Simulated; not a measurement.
# CdS (P6_3mc): S_Cd, q = −1

One charge state (−1) of a antisite in CdS (P6_3mc), run in a cell of 72 host atoms with 1 Cd taken out and 1 S put in.

Main program and level: unnamed code; plane-wave PAW DFT, r2SCAN; relaxation and single points of a defect supercell at fixed charge in a uniform background.

## (1) The starting structure

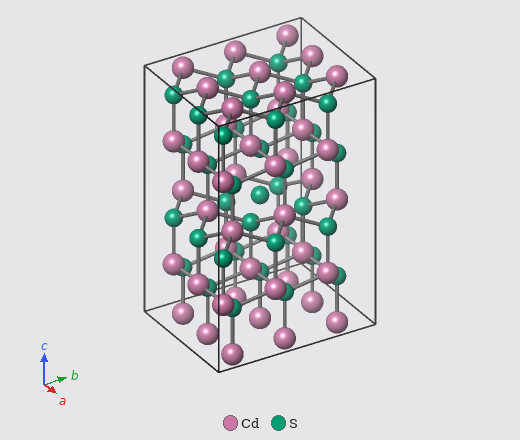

Start, viewed slightly off an axis; cadmium pink, sulfur teal. Some periodic images of atoms are drawn too.

The cell holds 72 atoms: 35 Cd and 37 S. Its edges and angles: a = 12.492 Å, b = 12.492 Å, c = 13.535 Å, α = 90.0°, β = 90.0°, γ = 120.0°. It derives from CdS (space group P6_3mc). Nearest the centre at fractional (0.444, 0.556, 0.500): S38 at 0.00 Å, S11 at 2.54 Å, S43 at 2.54 Å, S35 at 2.54 Å, S40 at 2.55 Å, Cd9 at 4.15 Å, Cd13 at 4.15 Å, Cd41 at 4.15 Å. The cell carries charge −1.

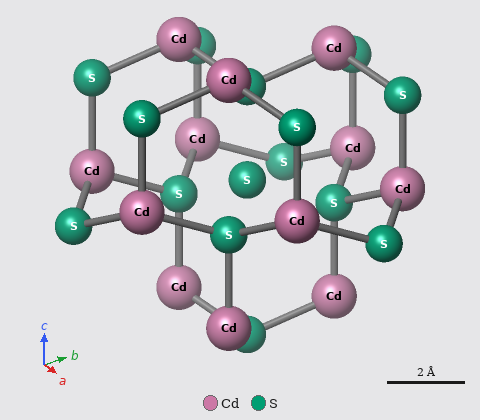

The atoms within 5 Å of the centre.

Coordinates:

```xyz
72
Lattice="12.4917 0.0000 0.0000 -6.2458 10.8181 0.0000 0.0000 0.0000 13.5350" Properties=species:S:1:pos:R:3 pbc="T T T"
Cd    2.0819    1.2020    3.3845
Cd    0.0000    2.4040    0.0007
S     2.0819    1.2020    5.9344
S     0.0000    2.4040    2.5506
Cd    2.0819    1.2020   10.1520
Cd    0.0000    2.4040    6.7682
S     2.0819    1.2020   12.7019
S     0.0000    2.4040    9.3181
Cd    0.0000    4.8080    3.3845
Cd   -2.0819    6.0101    0.0007
S     0.0000    4.8080    5.9344
S    -2.0819    6.0101    2.5506
Cd    0.0000    4.8080   10.1520
Cd   -2.0819    6.0101    6.7682
S     0.0000    4.8080   12.7019
S    -2.0819    6.0101    9.3181
Cd   -2.0819    8.4141    3.3845
Cd   -4.1639    9.6161    0.0007
S    -2.0819    8.4141    5.9344
S    -4.1639    9.6161    2.5506
Cd   -2.0819    8.4141   10.1520
Cd   -4.1639    9.6161    6.7682
S    -2.0819    8.4141   12.7019
S    -4.1639    9.6161    9.3181
Cd    6.2458    1.2020    3.3845
Cd    4.1639    2.4040    0.0007
S     6.2458    1.2020    5.9344
S     4.1639    2.4040    2.5506
Cd    6.2458    1.2020   10.1520
Cd    4.1639    2.4040    6.7682
S     6.2458    1.2020   12.7019
S     4.1639    2.4040    9.3181
Cd    4.1639    4.8080    3.3845
Cd    2.0819    6.0101    0.0007
S     4.1639    4.8080    5.9344
S     2.0819    6.0101    2.5506
Cd    4.1639    4.8080   10.1520
S     2.0819    6.0101    6.7682
S     4.1639    4.8080   12.7019
S     2.0819    6.0101    9.3181
Cd    2.0819    8.4141    3.3845
Cd    0.0000    9.6161    0.0007
S     2.0819    8.4141    5.9344
S     0.0000    9.6161    2.5506
Cd    2.0819    8.4141   10.1520
Cd    0.0000    9.6161    6.7682
S     2.0819    8.4141   12.7019
S     0.0000    9.6161    9.3181
Cd   10.4097    1.2020    3.3845
Cd    8.3278    2.4040    0.0007
S    10.4097    1.2020    5.9344
S     8.3278    2.4040    2.5506
Cd   10.4097    1.2020   10.1520
Cd    8.3278    2.4040    6.7682
S    10.4097    1.2020   12.7019
S     8.3278    2.4040    9.3181
Cd    8.3278    4.8080    3.3845
Cd    6.2458    6.0101    0.0007
S     8.3278    4.8080    5.9344
S     6.2458    6.0101    2.5506
Cd    8.3278    4.8080   10.1520
Cd    6.2458    6.0101    6.7682
S     8.3278    4.8080   12.7019
S     6.2458    6.0101    9.3181
Cd    6.2458    8.4141    3.3845
Cd    4.1639    9.6161    0.0007
S     6.2458    8.4141    5.9344
S     4.1639    9.6161    2.5506
Cd    6.2458    8.4141   10.1520
Cd    4.1639    9.6161    6.7682
S     6.2458    8.4141   12.7019
S     4.1639    9.6161    9.3181
```

The host's dielectric constants go in as inputs: (6.29, 6.29, 6.38) for the electrons alone, (9.82, 9.82, 10.49) with the ions, computed on the host (DFPT, PBEsol, on the r2SCAN cell), and a cell off the functional's own equilibrium shifts the ionic part.

The cell's shortest repeat is 12.5 Å.

The run is spin-polarised, with the moment locked to 1 μB.

## (2) Geometry, r2SCAN

Each atom starts 0.05 Å or so off its site in a random direction: a symmetric start keeps its symmetry, and would miss off-centre moves and Jahn–Teller distortions. Forces are taken at one point at (¼, ¼, ¼). The cell holds 1 electron more than the neutral one, with a uniform background that keeps it neutral on the whole. The electron count is odd, so at least one spin is unpaired; this run locks the moment at 1 μB.

qm1_M1.relax/input.yaml reads:

```yaml
crystal:
  lattice:
    - [4.16389211, -3.0e-08, 0.0]
    - [-2.08194603, 3.60603636, 0.0]
    - [0.0, 0.0, 6.76750658]
  atoms:
    - { symbol: Cd, position: [0.66666667, 0.33333333, 0.50010523] }
    - { symbol: Cd, position: [0.33333333, 0.66666667, 0.00010523] }
    - { symbol: S, position: [0.66666667, 0.33333333, 0.87689477] }
    - { symbol: S, position: [0.33333333, 0.66666667, 0.37689477] }
  supercell: [3, 3, 2]
  defects: [{ substitution: { at: 37, symbol: S } }]
total_charge: -1
basis:
  ecutwfc: 500
  xc_grid: 2
hamiltonian:
  xc: r2scan
  pseudopotentials: { kind: paw, paw: { folder: soft_1 } }
kpoints:
  mp_grid: { grid: [1, 1, 1], shift: [0.25, 0.25, 0.25] }
magnetization:
  spin_polarized: true
  initial_magnetization: 1
  spin_locking: { lock_magnetization: hard }
scf:
  occupations: { method: fixed }
  max_iter: 80
output:
  forces: true
  charged_corrections: { epsilon: [6.29, 6.29, 6.38], static_epsilon: [9.82, 9.82, 10.49] }
relax:
  f_tol: 0.02
  max_steps: 80
  random_displacement: { amplitude: 0.05, seed: 6064 }
checkpoint:
  write: "../qm1_M1.relax.run"
  compress: false
  write_wavefunctions: true
  write_every: 100000
```

Command:

```bash
> dft run input.yaml --threads 6 --pin off --max-ram 37683MiB --backend cuda --events-out ev --progress --plain --runs-dir out
```

Numbers of over 12 decimals in the logs are rounded to 6 here.

Log:

```text
[... repeated set-up lines and file paths are left out, and long positions are rounded to six places ...]
Warning: This run holds its total moment fixed (magnetization.spin_locking.lock_magnetization: hard) and mixes its density by anderson or broyden (scf.mixing.algorithm, typed or taken by auto). [...]
Engine: dft, x86_64-unknown-linux-gnu
Pseudopotentials: kind: paw
Pseudopotential: Cd, paw, valence charge 20, recommended cutoff 500 eV (meta_gga), soft_1/Cd.paw
Pseudopotential: S, paw, valence charge 6, recommended cutoff 500 eV (meta_gga), soft_1/S.paw
Functional definition: r2SCAN
  parameter k0 = 0.174
  parameter k1 = 0.065
  parameter a1 = 4.9479
  exchange = r2scan_x(k0 = k0, k1 = k1, a1 = a1)
  correlation = r2scan_c
device memory: the entry about to start is reckoned to put 13.5 GiB on a device that reports 62.4 GiB free
GPU FFT provider: cuFFT
GPU libraries: cuBLAS 13.8.2, cuFFT 12.4.0, cuSOLVER 12.3.4
Crystal: 72 atoms, lattice volume = 1829.072 Å³
Basis set: ecut = 500 eV, 46549 PW (Γ), exchange–correlation on 192×192×200 points (8 copies of the dense FFT grid, shifted against one another)
Bands: 555, of which v1, the nominal top of the filled ones, is band 462 counted from 1 (461 counted from 0)
Symmetry: 1 space group operations
k-points: 1
Non-local potential: Cd, projectors of the file, l = 0: 3, l = 1: 2, l = 2: 2, l = 3: 1
Non-local potential: S, projectors of the file, l = 0: 2, l = 1: 2, l = 2: 1
PAW form: soft (Blöchl's): semilocal exchange-correlation on the pseudo side does not see the compensation charge
PAW frozen core: Cd, regenerated for the run's functional (the file was generated under x = pbe(κ = 0.804, μ = 0.219515), c = pbe(β = 0.066725))
PAW frozen core: S, regenerated for the run's functional (the file was generated under x = pbe(κ = 0.804, μ = 0.219515), c = pbe(β = 0.066725))
PAW one-centre angular grid: Cd, 590 points (default); XC on 160 Gauss nodes
PAW one-centre angular grid: S, 302 points (default); XC on 160 Gauss nodes
Initial density: superposition of atomic densities (chi_scale 0.1, normalization cell, long waves kept (reshape's long-wave potential 0.36 eV rms))
Starting moments: Σ|m| = 1 μB on 72 of 72 sites
Initial wavefunctions: pseudopotential atomic-orbital guess
GPU buffer pool allocated for 921600 grid points (all kernels)
GPU transforms: local potential and band sums: pruned to the plane-wave sphere, on 96×96×100
Functional: x = r2scan, c = r2scan; τ floored in thin density (d = 2e-4 eV/Å³)
SCF iter   1: F=—  HF=-322950.296934 eV  |F-HF|=—  |Δ(HF+E_count)|=         —  Δρ=1.70e-2 (↑1.62e-2 ↓1.70e-2)  dr2=4.90e1  dr2_τ=2.30e-1  dr2_m=7.03e-3  M=1.000 μB ∫|m|=1.005 μB  β_m=1.20  ethr=3.10e-3  ⟨swp⟩=5.0  Hψ=3198  notcnv=0  defer=178
preconditioner: auto → Resta (q_TF=auto, 2.434 Å⁻¹)  ε∞=4.3  [insulator: Δε(μ)=0.096 eV  Ē_g=12.103 eV  n_scr=442 (ndim 8)  ℏωp=22.0 eV  f_vac=0.077  ε∞_Penn≈4.3]
spin=Collinear: Resta preconditioning applied to the charge; magnetization (m = ρ↑ − ρ↓) channel mixes plain (no charge-response kernel on spin).
SCF iter   2: F=—  HF=-322947.416027 eV  |F-HF|=—  |Δ(HF+E_count)|=    2.88e0  Δρ=1.10e-2 (↑1.10e-2 ↓1.06e-2)  dr2=6.74e0  dr2_τ=1.79e-1  dr2_m=6.34e-2  M=1.000 μB ∫|m|=1.127 μB  β_m=1.20  ethr=3.10e-3  ⟨swp⟩=3.0  Hψ=1882  notcnv=0  defer=183  κ⁻¹=1.0e0(r=1)
SCF iter   3: F=—  HF=-322947.787227 eV  |F-HF|=—  |Δ(HF+E_count)|=   3.71e-1  Δρ=7.90e-3 (↑7.90e-3 ↓7.87e-3)  dr2=3.51e0  dr2_τ=5.05e-2  dr2_m=3.06e-2  M=1.000 μB ∫|m|=1.409 μB  β_m=1.20  ethr=7.30e-4  ⟨swp⟩=3.0  Hψ=1882  notcnv=0  defer=183  κ⁻¹=2.0e-2(r=2)
SCF iter   4: F=—  HF=-322948.451480 eV  |F-HF|=—  |Δ(HF+E_count)|=   6.64e-1  Δρ=3.86e-3 (↑3.86e-3 ↓3.59e-3)  dr2=7.98e-1  dr2_τ=7.17e-3  dr2_m=2.58e-2  M=1.000 μB ∫|m|=2.365 μB  β_m=1.20  ethr=3.80e-4  ⟨swp⟩=4.5  Hψ=2162  notcnv=0  defer=183  κ⁻¹=4.2e-3(r=3)
SCF iter   5: F=—  HF=-322948.579035 eV  |F-HF|=—  |Δ(HF+E_count)|=   1.28e-1  Δρ=1.84e-3 (↑1.51e-3 ↓1.84e-3)  dr2=1.60e-1  dr2_τ=1.31e-3  dr2_m=8.61e-3  M=1.000 μB ∫|m|=2.492 μB  β_m=1.20  ethr=8.64e-5  ⟨swp⟩=3.5  Hψ=2528  notcnv=0  defer=183  κ⁻¹=2.4e-3(r=4)
SCF iter   6: F=—  HF=-322948.638687 eV  |F-HF|=—  |Δ(HF+E_count)|=   5.97e-2  Δρ=9.01e-4 (↑7.53e-4 ↓9.01e-4)  dr2=3.95e-2  dr2_τ=3.83e-4  dr2_m=1.60e-3  M=1.000 μB ∫|m|=2.416 μB  β_m=1.20  ethr=1.74e-5  ⟨swp⟩=3.5  Hψ=2194  notcnv=0  defer=183  κ⁻¹=6.8e-4(r=5)
SCF iter   7: F=—  HF=-322948.663401 eV  |F-HF|=—  |Δ(HF+E_count)|=   2.47e-2  Δρ=4.61e-4 (↑4.61e-4 ↓4.40e-4)  dr2=1.23e-2  dr2_τ=1.18e-4  dr2_m=3.94e-4  M=1.000 μB ∫|m|=2.392 μB  β_m=1.20  ethr=4.28e-6  ⟨swp⟩=3.0  Hψ=2228  notcnv=0  defer=183  κ⁻¹=8.0e-5(r=6)
SCF iter   8: F=—  HF=-322948.652216 eV  |F-HF|=—  |Δ(HF+E_count)|=   1.12e-2  Δρ=2.44e-4 (↑2.44e-4 ↓2.23e-4)  dr2=2.66e-3  dr2_τ=2.99e-5  dr2_m=2.38e-4  M=1.000 μB ∫|m|=2.403 μB  β_m=1.20  ethr=1.33e-6  ⟨swp⟩=3.0  Hψ=2228  notcnv=0  defer=183  κ⁻¹=3.1e-5(r=7)
SCF iter   9: F=—  HF=-322948.679916 eV  |F-HF|=—  |Δ(HF+E_count)|=   2.77e-2  Δρ=1.57e-4 (↑1.57e-4 ↓1.41e-4)  dr2=1.08e-3  dr2_τ=8.43e-6  dr2_m=9.95e-5  M=1.000 μB ∫|m|=2.401 μB  β_m=1.20  ethr=2.88e-7  ⟨swp⟩=3.0  Hψ=2403  notcnv=0  defer=182  κ⁻¹=5.5e-6(r=8)
SCF iter  10: F=—  HF=-322948.680714 eV  |F-HF|=—  |Δ(HF+E_count)|=   7.97e-4  Δρ=9.31e-5 (↑9.31e-5 ↓7.70e-5)  dr2=3.88e-4  dr2_τ=2.15e-6  dr2_m=3.55e-5  M=1.000 μB ∫|m|=2.398 μB  β_m=1.20  ethr=1.17e-7  ⟨swp⟩=3.0  Hψ=2227  notcnv=0  defer=183  κ⁻¹=4.4e-5(r=8)
SCF iter  11: F=—  HF=-322948.680909 eV  |F-HF|=—  |Δ(HF+E_count)|=   1.96e-4  Δρ=4.18e-5 (↑4.18e-5 ↓3.19e-5)  dr2=7.81e-5  dr2_τ=5.27e-7  dr2_m=3.96e-6  M=1.000 μB ∫|m|=2.398 μB  β_m=1.20  ethr=4.21e-8  ⟨swp⟩=4.0  Hψ=2513  notcnv=0  defer=183  κ⁻¹=1.5e-5(r=8)
SCF iter  12: F=—  HF=-322948.680898 eV  |F-HF|=—  |Δ(HF+E_count)|=   1.10e-5  Δρ=2.29e-5 (↑2.29e-5 ↓2.10e-5)  dr2=2.98e-5  dr2_τ=2.24e-7  dr2_m=3.09e-7  M=1.000 μB ∫|m|=2.398 μB  β_m=1.20  ethr=8.46e-9  ⟨swp⟩=3.0  Hψ=2369  notcnv=0  defer=183  κ⁻¹=2.5e-5(r=8)
SCF iter  13: F=—  HF=-322948.680893 eV  |F-HF|=—  |Δ(HF+E_count)|=   4.89e-6  Δρ=1.02e-5 (↑9.75e-6 ↓1.02e-5)  dr2=5.97e-6  dr2_τ=4.63e-8  dr2_m=4.33e-7  M=1.000 μB ∫|m|=2.397 μB  β_m=1.20  ethr=1.08e-9  ⟨swp⟩=2.0  Hψ=4236  notcnv=0  κ⁻¹=3.0e-5(r=8)
SCF iter  14: F=—  HF=-322948.680897 eV  |F-HF|=—  |Δ(HF+E_count)|=   3.04e-6  Δρ=6.38e-6 (↑6.38e-6 ↓5.43e-6)  dr2=1.47e-6  dr2_τ=9.78e-9  dr2_m=3.27e-7  M=1.000 μB ∫|m|=2.397 μB  β_m=1.20  ethr=6.47e-10  ⟨swp⟩=4.0  Hψ=3327  notcnv=0  κ⁻¹=5.8e-5(r=8)
[...]
SCF iter   7: F=—  HF=-322951.286174 eV  |F-HF|=—  |Δ(HF+E_count)|=   1.25e-6  Δρ=6.68e-6 (↑4.41e-6 ↓6.68e-6)  dr2=1.69e-6  dr2_τ=7.57e-9  dr2_m=3.58e-8  M=1.000 μB ∫|m|=1.152 μB  β_m=1.20  ethr=2.75e-10  ⟨swp⟩=3.0  Hψ=2218  notcnv=0  defer=178  κ⁻¹=1.4e-5(r=6)
SCF iter   8: F=—  HF=-322951.286174 eV  |F-HF|=—  |Δ(HF+E_count)|=   3.40e-7  Δρ=4.00e-6 (↑3.45e-6 ↓4.00e-6)  dr2=8.68e-7  dr2_τ=2.64e-9  dr2_m=5.22e-9  M=1.000 μB ∫|m|=1.152 μB  β_m=1.20  ethr=1.83e-10  ⟨swp⟩=3.0  Hψ=2218  notcnv=0  defer=178  κ⁻¹=4.9e-6(r=7)
SCF iter   9: F=—  HF=-322951.286174 eV  |F-HF|=—  |Δ(HF+E_count)|=   4.26e-8  Δρ=1.61e-6 (↑9.47e-7 ↓1.61e-6)  dr2=4.04e-8  dr2_τ=5.91e-10  dr2_m=1.85e-8  M=1.000 μB ∫|m|=1.152 μB  β_m=1.20  ethr=1.08e-11  ⟨swp⟩=2.0  Hψ=4259  notcnv=0  κ⁻¹=1.3e-6(r=8)
SCF iter  10: F=—  HF=-322951.286174 eV  |F-HF|=—  |Δ(HF+E_count)|=   9.41e-8  Δρ=1.58e-6 (↑4.16e-7 ↓1.58e-6)  dr2=3.31e-8  dr2_τ=2.13e-10  dr2_m=9.12e-9  M=1.000 μB ∫|m|=1.152 μB  β_m=1.20  ethr=4.38e-12  ⟨swp⟩=4.0  Hψ=3327  notcnv=0  κ⁻¹=3.5e-5(r=8)
SCF iter  11: F=—  HF=-322951.286174 eV  |F-HF|=—  |Δ(HF+E_count)|=   3.45e-8  Δρ=1.05e-6 (↑3.89e-7 ↓1.05e-6)  dr2=2.01e-8  dr2_τ=1.08e-10  dr2_m=3.23e-9  M=1.000 μB ∫|m|=1.152 μB  β_m=1.20  ethr=3.58e-12  ⟨swp⟩=4.0  Hψ=3255  notcnv=0  κ⁻¹=6.9e-6(r=8)
SCF iter  12: F=-322951.286174 eV  HF=-322951.286174 eV  |F-HF|=3.49e-9  |Δ(HF+E_count)|=   2.17e-8  Δρ=4.58e-7 (↑2.98e-7 ↓4.58e-7)  dr2=7.05e-9  dr2_τ=3.94e-11  dr2_m=4.65e-10  M=1.000 μB ∫|m|=1.152 μB  ethr=2.18e-12  ⟨swp⟩=4.0  Hψ=3224  notcnv=0
SCF 17 converged in 12 iterations: F = -322951.286174 eV  dr2 = 7.05e-9
relax step  17: F+E_penalty+E_count = -322951.28617435 eV  Δ(F+E_penalty+E_count) = -2.497e-4 eV  max|allowed force component| = 1.482e-2 eV/Å  Δτ_max = 0.0215 Å  (12 SCF iters, accepted)
NSCF: frozen V_eff on 1 k-points
the band table was solved once a step of the walk had ended and its energy, with any forces and stress, was formed, with the checks that follow a solve (5449 applications of the Hamiltonian). They found nothing against the state; [...]
iter 1 solved again at ethr=1.00e-12 eV; its pass at ethr=3.10e-3 eV (dr2=7.11e-9 eV) is discarded
SCF iter   1: F=—  HF=-322951.286174 eV  |F-HF|=—  |Δ(HF+E_count)|=         —  Δρ=4.58e-7 (↑2.98e-7 ↓4.58e-7)  dr2=7.05e-9  dr2_τ=3.94e-11  dr2_m=4.66e-10  M=1.000 μB ∫|m|=1.152 μB  β_m=1.20  ethr=1.00e-12  ⟨swp⟩=2.0  Hψ=4007  notcnv=0
SCF iter   2: F=-322951.286174 eV  HF=-322951.286174 eV  |F-HF|=5.24e-10  |Δ(HF+E_count)|=   1.98e-9  Δρ=4.22e-7 (↑2.57e-7 ↓4.22e-7)  dr2=6.33e-9  dr2_τ=2.13e-11  dr2_m=2.24e-10  M=1.000 μB ∫|m|=1.152 μB  ethr=1.00e-12  ⟨swp⟩=3.0  Hψ=2435  notcnv=0
SCF 18 converged in 2 iterations: F = -322951.286174 eV  dr2 = 6.33e-9
NSCF: frozen V_eff on 1 k-points
the band table was solved once a step of the walk had ended and its energy, with any forces and stress, was formed, with the checks that follow a solve (3948 applications of the Hamiltonian). They found nothing against the state; [...]
SCF converged after 2 iterations
Stability not checked: this state was not tested for a lower state beside it, because the mixer in use, unlike msr1, does not test its closes by its own steps (another_mixer; see scf.mixing.algorithm and scf.lower_state_search)
Magnetization: 1.0000 μB (462.0000 up, 461.0000 down)
Absolute magnetization: 1.1535 μB (∫|ρ↑−ρ↓|, with the PAW one-centre terms)
Spin contamination: 0.0060 ħ² per cell (⟨S²⟩ above its minimum at these occupations)
Per-site moments (μB) at R_I (Å): [(-2.7469977937253703e-6, 1.047357), (9.446665994080237e-6, 1.043025), (0.0012341, 1.042341), [... 69 left out ...]
Free energy (F): -322951.286174 eV
Harris-Foulkes:  -322951.286174 eV  (|F-HF|=5.24e-10)
Internal energy: -322951.286174 eV  (E = F + TS)
E sigma→0 (E₀):  -322951.286174 eV
Fermi energy:    7.038757 (↑ 6.873824, ↓ 7.038757) eV
--- Per-component energies (eV) ---
  E_band       = -19029.058953
  E_kinetic    = 19316.613006
  E_local      = -144836.237369  (includes V_loc(G=0)·N_el)
  E_nonlocal   = 5526.067118
  E_hartree    = 65911.030845
  E_xc         = -8307.617518
  E_vxc        = -10877.721664  (∫ρ·V_xc dr)
  E_paw        = -167097.996214  (= ΣΔE_a)
  E_vpaw       = -20656.797819  (= ΣTr[D̂ρ^β])
  E_aug_tail   = 0.000390  (compensation charges beyond the density's cutoff)
  E_vtau       = 676.956329  (kinetic-family band-sum trace: ∫τ·v_τ [+ j·A + Jᵃ·Aᵃ] dr)
  E_ewald      = -93439.318298
  E_core_change = -23.828135  (= ΣΔE_core)
  E_smearing   = -0.000000  (= −TS)
  E_closure    = 0.000000  (closes the sum)
  E_deformation_potential = -12.385723  (in the stress; not in F)
  Σ components = -322951.286174   (vs F -322951.286174, Δ=0.00e0)
--- Forces (eV/Å), atoms counted from 1 ---
  atom   1  Cd    -0.00109038    -0.00005360     0.00431770
  atom   2  Cd     0.00069569    -0.00111006     0.00149354
  [... 6 atoms left out ...]
  atom   9  Cd    -0.00283098    -0.00063869    -0.00457862
  [... 1 atom left out ...]
  atom  11  S      0.00368914     0.00244953     0.00242552
  [... 1 atom left out ...]
  atom  13  Cd    -0.00088839    -0.00042679     0.00169593
  [... 21 atoms left out ...]
  atom  35  S     -0.01481056     0.00546536     0.00850357
  [... 1 atom left out ...]
  atom  37  Cd    -0.00026026     0.00082291     0.00049598
  atom  38  S      0.01468738    -0.00858226     0.00011950
  [... 1 atom left out ...]
  atom  40  S      0.00116685    -0.00085742    -0.00031615
  atom  41  Cd     0.00038721    -0.00100832     0.00042785
  [... 1 atom left out ...]
  atom  43  S     -0.00234833     0.00788005     0.00000374
  [... 1 atom left out ...]
  atom  45  Cd    -0.00050119     0.00000375    -0.00532049
  [... 27 atoms left out ...]
  max |Σ_I F_I| component: 2.43e-3 eV/Å
--- Charged-cell corrections in eV (Makov–Payne, q = -1.000 e, ε = [9.820, 9.820, 10.490]) ---
  F (periodic)     = -322951.286174  (uncorrected; the corrections below are reported, never added to it)
  E_corr1          = +0.166944  (monopole, q²α_M/2ε̄L, of the cell on which ε is isotropic)
  F Makov-Payne    = -322951.119230  (F + E_corr1; no measured alignment; for a localised charge, not one spread in a band: unchecked)
  no potential alignment in this run, which stands beside a crystal: run the host's input off dft write-host-input, and read the two finished runs by dft place-levels (neither reads a slab, a wire or a sheet, whose cell leaves a vacuum)
--- Band table (eV) ---
  k-point 0 ↑: bands = ["-98.0175", "-98.0160", "-97.9341", "-97.9335", [... 547 left out ...] "13.6550", "13.6757", "13.7035", "13.7317"]
  k-point 0 ↓: bands = ["-98.0122", "-98.0108", "-97.9341", "-97.9339", [... 547 left out ...] "13.6617", "13.6823", "13.7097", "13.7383"]
--- Relaxed structure (17 steps of the walk, 16 accepted, 0 SCFs on fresh bases) ---
  F+E_penalty+E_count = -322951.28617435 eV   max|allowed force component| = 1.482e-2 eV/Å
  atoms:
    - { symbol: Cd, position: [0.222077, 0.113353, 0.251158] }
    - { symbol: Cd, position: [0.110292, 0.226016, 0.001629] }
    [... 6 atoms left out ...]
    - { symbol: Cd, position: [0.226487, 0.446849, 0.257188] }
    [... 1 atom left out ...]
    - { symbol: S, position: [0.219995, 0.449740, 0.440829] }
    [... 1 atom left out ...]
    - { symbol: Cd, position: [0.228145, 0.451799, 0.748485] }
    [... 21 atoms left out ...]
    - { symbol: S, position: [0.582730, 0.418417, 0.421701] }
    [... 1 atom left out ...]
    - { symbol: Cd, position: [0.547290, 0.453513, 0.747607] }
    - { symbol: S, position: [0.464826, 0.488749, 0.445233] }
    [... 1 atom left out ...]
    - { symbol: S, position: [0.442322, 0.562819, 0.686751] }
    - { symbol: Cd, position: [0.554052, 0.773534, 0.257956] }
    [... 1 atom left out ...]
    - { symbol: S, position: [0.546457, 0.762262, 0.442014] }
    [... 1 atom left out ...]
    - { symbol: Cd, position: [0.551283, 0.775356, 0.751921] }
    [... 27 atoms left out ...]
```

Wall time 68 s (1 × NVIDIA H100 80GB HBM3 with 6 threads of AMD EPYC 7R13 (Zen 3), shared host); peak memory 4.7 GiB; 2.1 min of CPU time.

(Part 1 of 2 ends here.)

[Logs are printed without paths, hosts, clocks, repeated set-up lines and the standing remarks that a program may print on its own settings, such as how far it seeks lower states.]

[Hosts, paths, dates, database ids (printed as entryN), source tags and the programs' standing remarks are cut or masked in the printed files.]

[A defect's name tells the site on which it was built; relaxed atoms can leave that site.]

[For some hosts the program warned that the k-mesh of the response run may be too coarse for force constants and the static dielectric constant; such warnings are not shown here.]
